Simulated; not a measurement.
## Geometry relaxation, with input and output: CO

- system: CO
- method: RKS PBE0-D4/def2-TZVP

Figures and captions count atoms from 1; the log counts them from 0 in places.

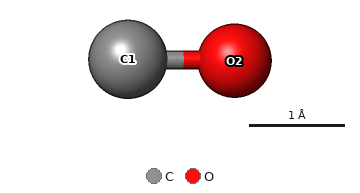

The input geometry (ball-and-stick view, seen at a tilt; atoms are numbered from 1 in the order of the input).

Input
```yaml
crystal:
  periodic: [false, false, false]
  atoms:
    - {symbol: C, position_ang: [0.020435, 0.074672, 1.403224]}
    - {symbol: O, position_ang: [0.003763, 0.013723, 0.269522]}
basis:
  gaussian: {orbitals: def2-TZVP}
hamiltonian: {xc: pbe0, dispersion: d4}
relax: {f_tol: 0.005, max_steps: 200}
```

Launch command:
```bash
dft run in.yaml --threads 2 --pin off --events-out ev --progress --plain --max-ram 5222MiB
```

The program's output
```
Functional definition: PBE0
  name "PBE0"
  cite "Adamo & Barone, J. Chem. Phys. 110, 6158 (1999) doi:10.1063/1.478522"
  cite "Perdew, Burke & Ernzerhof, Phys. Rev. Lett. 77, 3865 (1996) doi:10.1103/PhysRevLett.77.3865"
  parent pbe
  parameter a = 0.25
  parameter kappa = 0.804
  parameter beta = 0.06672455060314922
  exchange = (1 - a)*pbe_x(kappa = kappa, mu = beta*pi^2/3) + a*exact_x
  correlation = pbe_c(beta = beta)
331 factors; their error is unknown
mean field evaluation 1: about -3079.5538 eV, gradient 3.2e1 eV
mean field evaluation 2: about -3075.3127 eV, gradient 6.0e1 eV
mean field evaluation 4: about -3081.1503 eV, gradient 6.6e-1 eV
mean field evaluation 8: about -3081.1629 eV, gradient 1.6e-1 eV
mean field -3081.16287611 eV, -113.2306472100 hartree, gradient 2.5e-5 eV, S^2 0.000000; 0 other end points of the search recorded, 0 dependent functions left out
the calculation of the forces begins
reference -3081.16289210 eV, -113.2306477974 hartree; 7, 7 occupied and 55, 55 virtual orbitals, 331 factors
relax step   1: F+E_penalty+E_count = -3081.17147480 eV  Δ(F+E_penalty+E_count) = +0.000e0 eV  max|allowed force component| = 1.463e0 eV/Å  Δτ_max = 0.0000 Å  (23 SCF iters, accepted)
these checks for a lower state are left out or cut short: starts, cluster_reference, orbital_swaps, neighbouring_geometries, increment
331 factors; their error is unknown
mean field evaluation 16: about -3081.1571 eV, gradient 1.4e0 eV
mean field -3081.17184459 eV, -113.2309767953 hartree, gradient 1.8e-5 eV, S^2 0.000000; 0 other end points of the search recorded, 0 dependent functions left out
the calculation of the forces begins
reference -3081.17186053 eV, -113.2309773813 hartree; 7, 7 occupied and 55, 55 virtual orbitals, 331 factors
relax step   2: F+E_penalty+E_count = -3081.18044420 eV  Δ(F+E_penalty+E_count) = -8.969e-3 eV  max|allowed force component| = 4.329e-3 eV/Å  Δτ_max = 0.0061 Å  (27 SCF iters, accepted)
331 factors; their error is unknown
mean field evaluation 32: about -3075.8184 eV, gradient 5.7e1 eV
mean field -3081.17184459 eV, -113.2309767953 hartree, gradient 1.9e-5 eV, S^2 0.000000; 1 other end points of the search recorded, 0 dependent functions left out
the calculation of the forces begins
reference -3081.17186053 eV, -113.2309773813 hartree; 7, 7 occupied and 55, 55 virtual orbitals, 331 factors
Total energy: -3081.18046014 eV, -113.2312934111 hartree
Atom 0 at     0.020346     0.074347     1.397179 Å, force     0.000064     0.000233     0.004328 eV/Å
Atom 1 at     0.003852     0.014048     0.275567 Å, force    -0.000064    -0.000233    -0.004328 eV/Å
Dipole moment:    -0.000391    -0.001429    -0.026580 e Å
```

Trajectory as extended XYZ (Å, eV, eV/Å), 2 frames, from step=1 to step=2
```
2
Properties=species:S:1:pos:R:3:forces:R:3 step=1 energy=-3081.17148
C     0.0204    0.0747    1.4032   -0.0215  -0.0786  -1.4626
O     0.0038    0.0137    0.2695    0.0215   0.0786   1.4626
2
Properties=species:S:1:pos:R:3:forces:R:3 step=2 energy=-3081.18044
C     0.0203    0.0743    1.3972    0.0001   0.0002   0.0043
O     0.0039    0.0140    0.2756   -0.0001  -0.0002  -0.0043
```

Summary

- outcome: converged
- total energy: −3081.1805 eV
- mean-field energy: −3081.1719 eV
- dispersion energy: −0.0086 eV
- SCF solution under orbital rotations: stable
- largest force (length of the vector) at the end: 0.004 eV/Å
- dipole moment: 0.13 D
- hardware: 2 CPU threads, shared host
- wall time: 0.8 s (CPU time 1.4 s)
- peak memory: 0.19 GiB
